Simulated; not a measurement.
# Sb: a listed cell, distorted in several ways

A set of self-consistent runs on Sb under random distortions, further strains and shifts, distortions that keep the symmetry, other functionals, to map its energy surface near the listed cell.

Computed with an electronic-structure code (DFT PBEsol, scalar-relativistic, plane waves, PAW, unless a step's input says otherwise).

1 further run of the same task is left out (set aside as unsound or not needed).

**1. The starting structure**

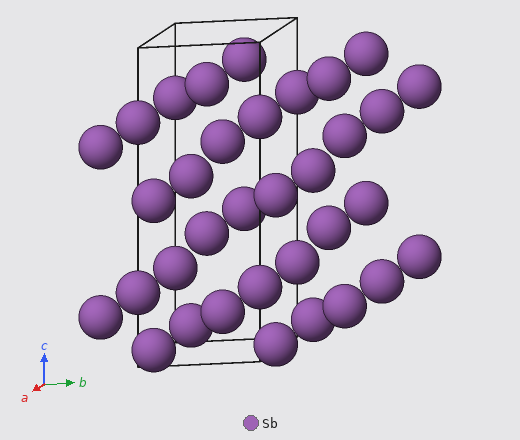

Start, viewed slightly off an axis; antimony purple. 2×2×1 cells are drawn. The cell drawn here is the conventional one.

As a file:

```
Sb
1.0
     2.15060    1.24165    3.74400
    -2.15060    1.24165    3.74400
     0.00000   -2.48330    3.74400
Sb
2
Cartesian
  0.0000 0.0000 2.6242
  0.0000 0.0000 8.6078
```

The structure comes from the Crystallography Open Database.

**2. Another functional, on a distorted cell: r2SCAN**

Against the listed cell: strain xx, yy, zz, yz, xz, xy = -2.0, -2.0, +1.0, +0.0, +0.0, +0.0 %; atoms moved by 0.15 Å root mean square, at most 0.15 Å.

input.yaml

```yaml
crystal:
  lattice:
    - [2.1085560955, 1.2173754293, 3.7831248]
    - [-2.1085560955, 1.2173754293, 3.7831248]
    - [0.0, -2.4347508586, 3.7831248]
  atoms:
    - { symbol: Sb, position: [0.2469947009, 0.2469947009, 0.2469947009] }
    - { symbol: Sb, position: [0.7530052991, 0.7530052991, 0.7530052991] }
basis:
  ecutwfc: 500
kpoints:
  mp_grid: { grid: [12, 12, 12] }
hamiltonian:
  xc: r2scan
scf:
  occupations: { method: gaussian, width: 0.1 }
output:
  forces: true
  stress: true
  eigenvalues: true
```

Command:

```sh
$ dft run input.yaml --threads 1 --pin off --max-ram 1331MiB --backend cpu --events-out ev --progress --plain --runs-dir out
```

Log:

```text
Warning: RAYON_NUM_THREADS=1 ignored (pool sized by the plan → 1); use --threads N
Engine: dft, x86_64-unknown-linux-gnu
Pseudopotentials: kind: paw
Pseudopotential: Sb, paw, valence charge 15, recommended cutoff 500 eV (meta_gga), Sb.paw
Functional definition: r2SCAN
  parameter k0 = 0.174
  parameter k1 = 0.065
  parameter a1 = 4.9479
  exchange = r2scan_x(k0 = k0, k1 = k1, a1 = a1)
  correlation = r2scan_c
Crystal: 2 atoms, lattice volume = 58.266 Å³
Basis set: ecut = 500 eV, 1489 PW (Γ), exchange–correlation on 144×144×144 points (64 copies of the dense FFT grid, shifted against one another)
Bands: 19, of which v1, the nominal top of the filled ones, is band 15 counted from 1 (14 counted from 0)
Symmetry: 12 space group operations
Space group: R-3m (ITA 166), of the structure as read, at distance tolerance 3.9e-5 Å
k-points: 189 of 1728
Non-local potential: Sb, projectors of the file, l = 0: 2, l = 1: 2, l = 2: 2, l = 3: 2
PAW form: soft (Blöchl's): semilocal exchange-correlation on the pseudo side does not see the compensation charge
PAW frozen core: Sb, regenerated for the run's functional (the file was generated under x = pbe(κ = 0.804, μ = 0.2195149727645171), c = pbe(β = 0.06672455060314922))
PAW one-centre angular grid: Sb, 590 points (default); XC on 160 Gauss nodes
Initial density: superposition of atomic densities (neutral atoms: chi_scale 0, normalization atom), corrected by the library's trained network
Initial wavefunctions: pseudopotential atomic-orbital guess
Functional: x = r2scan, c = r2scan; τ floored in thin density (d = 2e-4 eV/Å³)
SCF iter   1: F=—  HF=-12998.089531 eV  |F-HF|=—  |Δ(HF+E_count)|=         —  Δρ=5.02e-3  dr2=5.14e-3  dr2_τ=6.90e-4  ethr=1.77e-3  ⟨swp⟩=5.9  Hψ=18119  notcnv=0
preconditioner: auto → Kerker (q_TF=auto, 2.443 Å⁻¹)  [metal: Δε(μ)=0.003 eV  Ē_g=9.182 eV  σ=0.100 eV  W_gap=0.02  n_scr=14 (ndim 8)  ℏωp=15.4 eV  f_vac=0.000  D(μ)=0.86/eV (n_scr^D=0)]
SCF iter   2: F=—  HF=-12998.104135 eV  |F-HF|=—  |Δ(HF+E_count)|=   1.46e-2  Δρ=2.83e-3  dr2=1.93e-3  dr2_τ=4.01e-5  ethr=1.71e-5  ⟨swp⟩=2.0  Hψ=7036  notcnv=0
SCF iter   3: F=—  HF=-12998.105008 eV  |F-HF|=—  |Δ(HF+E_count)|=   8.73e-4  Δρ=5.89e-4  dr2=1.36e-4  dr2_τ=7.00e-6  ethr=6.44e-6  ⟨swp⟩=2.0  Hψ=4188  notcnv=0
SCF iter   4: F=—  HF=-12998.105034 eV  |F-HF|=—  |Δ(HF+E_count)|=   2.62e-5  Δρ=1.49e-4  dr2=1.47e-5  dr2_τ=1.73e-7  ethr=4.55e-7  ⟨swp⟩=3.0  Hψ=6528  notcnv=0
SCF iter   5: F=—  HF=-12998.105037 eV  |F-HF|=—  |Δ(HF+E_count)|=   2.44e-6  Δρ=4.93e-5  dr2=1.88e-6  dr2_τ=2.41e-8  ethr=4.89e-8  ⟨swp⟩=2.0  Hψ=4437  notcnv=0
SCF iter   6: F=-12998.105037 eV  HF=-12998.105037 eV  |F-HF|=6.97e-9  |Δ(HF+E_count)|=   2.31e-7  Δρ=1.00e-5  dr2=6.99e-8  dr2_τ=1.18e-9  ethr=3.33e-10  ⟨swp⟩=3.7  Hψ=15887  notcnv=0
SCF 1 converged in 6 iterations: F = -12998.105037 eV  dr2 = 6.99e-8
SCF converged after 6 iterations
Free energy (F): -12998.105037 eV
Harris-Foulkes:  -12998.105037 eV  (|F-HF|=6.97e-9)
Internal energy: -12998.100617 eV  (E = F + TS)
E sigma→0 (E₀):  -12998.102827 eV
Entropy (-TS):   -0.004419 eV (-2.210 meV/atom)
Fermi energy:    10.276120 eV
--- Per-component energies (eV) ---
  E_band       = -345.576702
  E_kinetic    = 412.157277
  E_local      = -3101.339738  (includes V_loc(G=0)·N_el)
  E_nonlocal   = 725.979028
  E_hartree    = 1411.185387
  E_xc         = -254.433164
  E_vxc        = -205.242611  (∫ρ·V_xc dr)
  E_paw        = -9203.787327  (= ΣΔE_a)
  E_vpaw       = -1013.323717  (= ΣTr[D̂ρ^β])
  E_aug_tail   = -0.000001  (compensation charges beyond the density's cutoff)
  E_vtau       = 13.838251  (kinetic-family band-sum trace: ∫τ·v_τ [+ j·A + Jᵃ·Aᵃ] dr)
  E_ewald      = -2988.874152
  E_core_change = 1.012074  (= ΣΔE_core)
  E_smearing   = -0.004419  (= −TS)
  E_closure    = -0.000000  (closes the sum)
  Σ components = -12998.105037   (vs F -12998.105037, Δ=0.00e0)
--- Forces (eV/Å), atoms counted from 1 ---
  atom   1  Sb    -0.00000000    -0.00000000    -0.27908987
  atom   2  Sb    -0.00000000     0.00000000     0.27908987
  max |Σ_I F_I| component: 5.55e-17 eV/Å
--- Stress (GPa, compression-positive) ---
        1.667702       0.000000       0.000000
       -0.000000       1.667702      -0.000000
        0.000000      -0.000000      -1.502842
  P = ⅓ Tr σ = 0.6109 GPa (6.109 kbar)
--- Band table (eV; the first three rows and the last of 189) ---
  k-point 0: bands = ["-19.8158", "-19.8158", "-19.7287", "-19.7132", "-19.7132", "-19.6123", "-19.6056", "-19.6056", "-19.5243", "-19.5243", "-2.8885", "5.8395", "7.6483", "8.8361", "8.8361", "13.6437", "13.6437", "14.0458", "14.9785"]
  k-point 1: bands = ["-19.8111", "-19.8110", "-19.7264", "-19.7114", "-19.7111", "-19.6141", "-19.6073", "-19.6071", "-19.5295", "-19.5292", "-2.8035", "5.4177", "7.7528", "8.8355", "8.9779", "13.2776", "13.3250", "13.6919", "15.1301"]
  k-point 2: bands = ["-19.7972", "-19.7970", "-19.7200", "-19.7062", "-19.7050", "-19.6192", "-19.6124", "-19.6117", "-19.5445", "-19.5437", "-2.5490", "4.4778", "7.9045", "8.8467", "9.2963", "12.4975", "12.5057", "12.9895", "15.4662"]
  k-point 188: bands = ["-19.6915", "-19.6915", "-19.6771", "-19.6676", "-19.6676", "-19.6612", "-19.6512", "-19.6512", "-19.6494", "-19.6494", "-0.4864", "-0.0555", "9.9068", "9.9068", "10.1971", "10.1971", "11.2950", "11.5464", "18.9763"]
```

It took 48 s on 1 thread of an x86-64 CPU, shared host; peak memory 0.7 GiB.

**3. Changing settings: occupations.width 0.05**

Edit input.yaml of step 2 so:

```diff
@@ -15,6 +15,6 @@
 scf:
-  occupations: { method: gaussian, width: 0.1 }
+  occupations: { method: gaussian, width: 0.05 }
 output:
   forces: true
+  eigenvalues: true
   stress: true
-  eigenvalues: true
```

Command:

```sh
$ dft run input.yaml --threads 1 --pin off --max-ram 1331MiB --backend cpu --events-out ev --progress --plain --runs-dir out
```

Log:

```text
Warning: RAYON_NUM_THREADS=1 ignored (pool sized by the plan → 1); use --threads N
[... 9 set-up lines as earlier in the session ...]
Crystal: 2 atoms, lattice volume = 58.266 Å³
Basis set: ecut = 500 eV, 1489 PW (Γ), exchange–correlation on 144×144×144 points (64 copies of the dense FFT grid, shifted against one another)
Bands: 19, of which v1, the nominal top of the filled ones, is band 15 counted from 1 (14 counted from 0)
[... 2 set-up lines as earlier in the session ...]
k-points: 189 of 1728
[... 7 set-up lines as earlier in the session ...]
SCF iter   1: F=—  HF=-12998.087913 eV  |F-HF|=—  |Δ(HF+E_count)|=         —  Δρ=5.01e-3  dr2=5.09e-3  dr2_τ=6.88e-4  ethr=1.77e-3  ⟨swp⟩=6.3  Hψ=18832  notcnv=0
preconditioner: auto → Kerker (q_TF=auto, 2.443 Å⁻¹)  [metal: Δε(μ)=0.015 eV  Ē_g=9.181 eV  σ=0.050 eV  W_gap=0.17  n_scr=14 (ndim 8)  ℏωp=15.4 eV  f_vac=0.000  D(μ)=0.92/eV (n_scr^D=2)]
SCF iter   2: F=—  HF=-12998.102450 eV  |F-HF|=—  |Δ(HF+E_count)|=   1.45e-2  Δρ=2.83e-3  dr2=1.91e-3  dr2_τ=3.98e-5  ethr=1.70e-5  ⟨swp⟩=2.0  Hψ=7165  notcnv=0  defer=6
SCF iter   3: F=—  HF=-12998.103317 eV  |F-HF|=—  |Δ(HF+E_count)|=   8.67e-4  Δρ=5.89e-4  dr2=1.35e-4  dr2_τ=7.03e-6  ethr=6.36e-6  ⟨swp⟩=2.0  Hψ=4185  notcnv=0  defer=6
SCF iter   4: F=—  HF=-12998.103343 eV  |F-HF|=—  |Δ(HF+E_count)|=   2.68e-5  Δρ=1.47e-4  dr2=1.43e-5  dr2_τ=1.70e-7  ethr=4.49e-7  ⟨swp⟩=3.0  Hψ=6498  notcnv=0  defer=6
SCF iter   5: F=—  HF=-12998.103346 eV  |F-HF|=—  |Δ(HF+E_count)|=   3.00e-6  Δρ=4.91e-5  dr2=1.85e-6  dr2_τ=2.39e-8  ethr=4.76e-8  ⟨swp⟩=2.0  Hψ=4449  notcnv=0  defer=6
SCF iter   6: F=-12998.103347 eV  HF=-12998.103347 eV  |F-HF|=6.07e-9  |Δ(HF+E_count)|=   2.38e-7  Δρ=9.86e-6  dr2=6.99e-8  dr2_τ=1.15e-9  ethr=3.33e-10  ⟨swp⟩=3.8  Hψ=15969  notcnv=0
SCF 1 converged in 6 iterations: F = -12998.103347 eV  dr2 = 6.99e-8
SCF converged after 6 iterations
Free energy (F): -12998.103347 eV
Harris-Foulkes:  -12998.103347 eV  (|F-HF|=6.07e-9)
Internal energy: -12998.102113 eV  (E = F + TS)
E sigma→0 (E₀):  -12998.102730 eV
Entropy (-TS):   -0.001234 eV (-0.617 meV/atom)
Fermi energy:    10.280020 eV
--- Per-component energies (eV) ---
  E_band       = -345.587874
  E_kinetic    = 412.153249
  E_local      = -3101.324157  (includes V_loc(G=0)·N_el)
  E_nonlocal   = 725.974393
  E_hartree    = 1411.171204
  E_xc         = -254.433216
  E_vxc        = -205.243403  (∫ρ·V_xc dr)
  E_paw        = -9203.781507  (= ΣΔE_a)
  E_vpaw       = -1013.313454  (= ΣTr[D̂ρ^β])
  E_aug_tail   = -0.000001  (compensation charges beyond the density's cutoff)
  E_vtau       = 13.838865  (kinetic-family band-sum trace: ∫τ·v_τ [+ j·A + Jᵃ·Aᵃ] dr)
  E_ewald      = -2988.874152
  E_core_change = 1.012074  (= ΣΔE_core)
  E_smearing   = -0.001234  (= −TS)
  E_closure    = 0.000000  (closes the sum)
  Σ components = -12998.103347   (vs F -12998.103347, Δ=0.00e0)
--- Forces (eV/Å), atoms counted from 1 ---
  atom   1  Sb    -0.00000000    -0.00000000    -0.28298382
  atom   2  Sb     0.00000000     0.00000000     0.28298382
  max |Σ_I F_I| component: 1.67e-16 eV/Å
--- Stress (GPa, compression-positive) ---
        1.674399       0.000000       0.000000
       -0.000000       1.674399      -0.000000
       -0.000000      -0.000000      -1.522967
  P = ⅓ Tr σ = 0.6086 GPa (6.086 kbar)
--- Band table (eV; the first three rows and the last of 189) ---
  k-point 0: bands = ["-19.8162", "-19.8162", "-19.7291", "-19.7135", "-19.7135", "-19.6128", "-19.6058", "-19.6058", "-19.5247", "-19.5247", "-2.8888", "5.8392", "7.6481", "8.8360", "8.8360", "13.6436", "13.6436", "14.0456", "14.9782"]
  k-point 1: bands = ["-19.8115", "-19.8114", "-19.7269", "-19.7117", "-19.7114", "-19.6145", "-19.6076", "-19.6074", "-19.5299", "-19.5296", "-2.8037", "5.4174", "7.7527", "8.8353", "8.9777", "13.2775", "13.3249", "13.6917", "15.1298"]
  k-point 2: bands = ["-19.7976", "-19.7974", "-19.7205", "-19.7065", "-19.7053", "-19.6197", "-19.6127", "-19.6120", "-19.5449", "-19.5441", "-2.5492", "4.4776", "7.9043", "8.8465", "9.2961", "12.4974", "12.5055", "12.9893", "15.4661"]
  k-point 188: bands = ["-19.6919", "-19.6919", "-19.6776", "-19.6679", "-19.6679", "-19.6617", "-19.6516", "-19.6516", "-19.6497", "-19.6497", "-0.4866", "-0.0559", "9.9067", "9.9067", "10.1969", "10.1969", "11.2949", "11.5460", "18.9763"]
```

Wall time 53 s (1 thread of an x86-64 CPU, shared host); peak memory 0.7 GiB.

| run | ending | energy change | pressure (GPa) | gap (eV) | force (eV/Å) | cycles | time |
| --- | --- | --- | --- | --- | --- | --- | --- |
| step 2 | converged | 0 | 0.6 | 0.00 | 0.28 | 6 | 48 s |
| variant | converged | 0.0 meV/atom (σ→0) | 0.6 | 0.00 | 0.28 | 6 | 53 s |

Changing the smearing hardly moves the energy: 0.0 meV/atom.

**4. Random moves and strain, cell strained**

Against the listed cell: strain xx, yy, zz, yz, xz, xy = -3.3, -3.2, -4.0, +0.4, +0.4, -0.3 %; atoms moved by 0.15 Å root mean square, at most 0.15 Å.

input.yaml

```yaml
crystal:
  lattice:
    - [2.0912897524, 1.2117011145, 3.6076427545]
    - [-2.0673691216, 1.2231853203, 3.5900938558]
    - [0.0219059293, -2.3875997147, 3.5831862697]
  atoms:
    - { symbol: Sb, position: [0.2084033709, 0.2178797946, 0.238768779] }
    - { symbol: Sb, position: [0.7915966291, 0.7821202054, 0.761231221] }
basis:
  ecutwfc: 420
kpoints:
  mp_grid: { grid: [12, 12, 12] }
hamiltonian:
  xc: pbesol
scf:
  occupations: { method: gaussian, width: 0.1 }
output:
  forces: true
  stress: true
  eigenvalues: true
```

Command:

```sh
$ dft run input.yaml --threads 1 --pin off --max-ram 1331MiB --backend cpu --events-out ev --progress --plain --runs-dir out
```

Log:

```text
Warning: RAYON_NUM_THREADS=1 ignored (pool sized by the plan → 1); use --threads N
[... 2 set-up lines as earlier in the session ...]
Pseudopotential: Sb, paw, valence charge 15, recommended cutoff 420 eV (normal), Sb.paw
Functional definition: PBEsol
  exchange = pbesol_x
  correlation = pbesol_c
Crystal: 2 atoms, lattice volume = 53.874 Å³
Basis set: ecut = 420 eV, 1029 PW (Γ), exchange–correlation on 60×60×60 points (8 copies of the dense FFT grid, shifted against one another)
Bands: 19, of which v1, the nominal top of the filled ones, is band 15 counted from 1 (14 counted from 0)
Symmetry: 2 space group operations
Space group: P-1 (ITA 2), of the structure as read, at distance tolerance 3.8e-5 Å
k-points: 868 of 1728
[... 2 set-up lines as earlier in the session ...]
PAW frozen core: Sb, regenerated for the run's functional, and the local potential with it (the file was generated under x = pbe(κ = 0.804, μ = 0.2195149727645171), c = pbe(β = 0.06672455060314922))
PAW one-centre angular grid: Sb, 590 points (default); XC on 64 Gauss nodes
[... 2 set-up lines as earlier in the session ...]
Functional: x = pbesol(κ = 0.804, μ = 0.12345679012345678), c = pbesol(β = 0.046)
SCF iter   1: F=—  HF=-12815.500715 eV  |F-HF|=—  |Δ(HF+E_count)|=         —  Δρ=3.59e-3  dr2=5.10e-3  ethr=1.77e-3  ⟨swp⟩=6.1  Hψ=86253  notcnv=0
preconditioner: auto → Kerker (q_TF=auto, 2.475 Å⁻¹)  [metal: Δε(μ)=0.012 eV  Ē_g=9.479 eV  σ=0.100 eV  W_gap=0.07  n_scr=14 (ndim 8)  ℏωp=16.0 eV  f_vac=0.000  D(μ)=0.22/eV (n_scr^D=0)]
SCF iter   2: F=—  HF=-12815.498677 eV  |F-HF|=—  |Δ(HF+E_count)|=   2.04e-3  Δρ=2.03e-3  dr2=1.74e-3  ethr=1.70e-5  ⟨swp⟩=2.1  Hψ=32386  notcnv=0
SCF iter   3: F=—  HF=-12815.498138 eV  |F-HF|=—  |Δ(HF+E_count)|=   5.38e-4  Δρ=3.81e-4  dr2=1.08e-4  ethr=5.79e-6  ⟨swp⟩=2.0  Hψ=29519  notcnv=0
SCF iter   4: F=—  HF=-12815.498100 eV  |F-HF|=—  |Δ(HF+E_count)|=   3.79e-5  Δρ=1.58e-4  dr2=2.80e-5  ethr=3.59e-7  ⟨swp⟩=2.0  Hψ=29520  notcnv=0
SCF iter   5: F=—  HF=-12815.498093 eV  |F-HF|=—  |Δ(HF+E_count)|=   7.85e-6  Δρ=5.17e-5  dr2=1.75e-6  ethr=9.34e-8  ⟨swp⟩=2.7  Hψ=26537  notcnv=0
SCF iter   6: F=—  HF=-12815.498092 eV  |F-HF|=—  |Δ(HF+E_count)|=   5.67e-8  Δρ=1.29e-5  dr2=1.39e-7  ethr=5.82e-9  ⟨swp⟩=3.0  Hψ=29622  notcnv=0
SCF iter   7: F=-12815.498092 eV  HF=-12815.498092 eV  |F-HF|=1.50e-8  |Δ(HF+E_count)|=   1.40e-8  Δρ=6.67e-6  dr2=2.62e-8  ethr=3.33e-10  ⟨swp⟩=5.2  Hψ=67613  notcnv=0
SCF 1 converged in 7 iterations: F = -12815.498092 eV  dr2 = 2.62e-8
SCF converged after 7 iterations
Free energy (F): -12815.498092 eV
Harris-Foulkes:  -12815.498092 eV  (|F-HF|=1.50e-8)
Internal energy: -12815.496989 eV  (E = F + TS)
E sigma→0 (E₀):  -12815.497541 eV
Entropy (-TS):   -0.001104 eV (-0.552 meV/atom)
Fermi energy:    11.809379 eV
--- Per-component energies (eV) ---
  E_band       = -296.351770
  E_kinetic    = 421.045401
  E_local      = -3086.822950  (includes V_loc(G=0)·N_el)
  E_nonlocal   = 729.930616
  E_hartree    = 1413.082586
  E_xc         = -277.651101
  E_vxc        = -196.766806  (∫ρ·V_xc dr)
  E_paw        = -9000.415735  (= ΣΔE_a)
  E_vpaw       = -989.908027  (= ΣTr[D̂ρ^β])
  E_aug_tail   = -0.000004  (compensation charges beyond the density's cutoff)
  E_ewald      = -3015.329518
  E_core_change = 0.663714  (= ΣΔE_core)
  E_smearing   = -0.001104  (= −TS)
  E_closure    = -0.000000  (closes the sum)
  Σ components = -12815.498092   (vs F -12815.498092, Δ=0.00e0)
--- Forces (eV/Å), atoms counted from 1 ---
  atom   1  Sb     0.15229967     1.13216308     2.85189810
  atom   2  Sb    -0.15229967    -1.13216308    -2.85189810
  max |Σ_I F_I| component: 0.00e0 eV/Å
--- Stress (GPa, compression-positive) ---
       13.622520      -0.314990      -0.074557
       -0.314990      20.121187       3.284840
       -0.074557       3.284841      10.868243
  P = ⅓ Tr σ = 14.8706 GPa (148.706 kbar)
--- Band table (eV; the first three rows and the last of 868) ---
  k-point 0: bands = ["-18.0153", "-17.9193", "-17.8160", "-17.8101", "-17.7047", "-17.5932", "-17.5675", "-17.5621", "-17.4705", "-17.4351", "-2.2262", "7.8034", "9.1525", "9.6255", "10.0908", "12.8375", "13.8653", "14.7221", "16.9148"]
  k-point 1: bands = ["-18.0113", "-17.9192", "-17.8096", "-17.8049", "-17.7045", "-17.5960", "-17.5704", "-17.5670", "-17.4725", "-17.4379", "-2.1382", "7.0967", "9.3880", "9.5710", "10.2240", "13.0178", "13.9039", "14.5683", "16.3694"]
  k-point 2: bands = ["-17.9996", "-17.9177", "-17.7968", "-17.7865", "-17.7045", "-17.6061", "-17.5810", "-17.5743", "-17.4788", "-17.4467", "-1.8746", "5.8413", "9.3508", "9.4750", "10.5892", "13.2020", "13.8900", "14.3266", "15.8944"]
  k-point 867: bands = ["-17.9834", "-17.8804", "-17.8023", "-17.7938", "-17.6882", "-17.6070", "-17.5780", "-17.5617", "-17.5208", "-17.4726", "-0.8728", "3.0834", "9.2189", "10.0358", "10.7147", "11.6583", "12.4811", "13.6387", "18.4329"]
```

It took 89 s on 1 thread of an x86-64 CPU, shared host; peak memory 0.91 GiB.

[end of part 1 of 2]
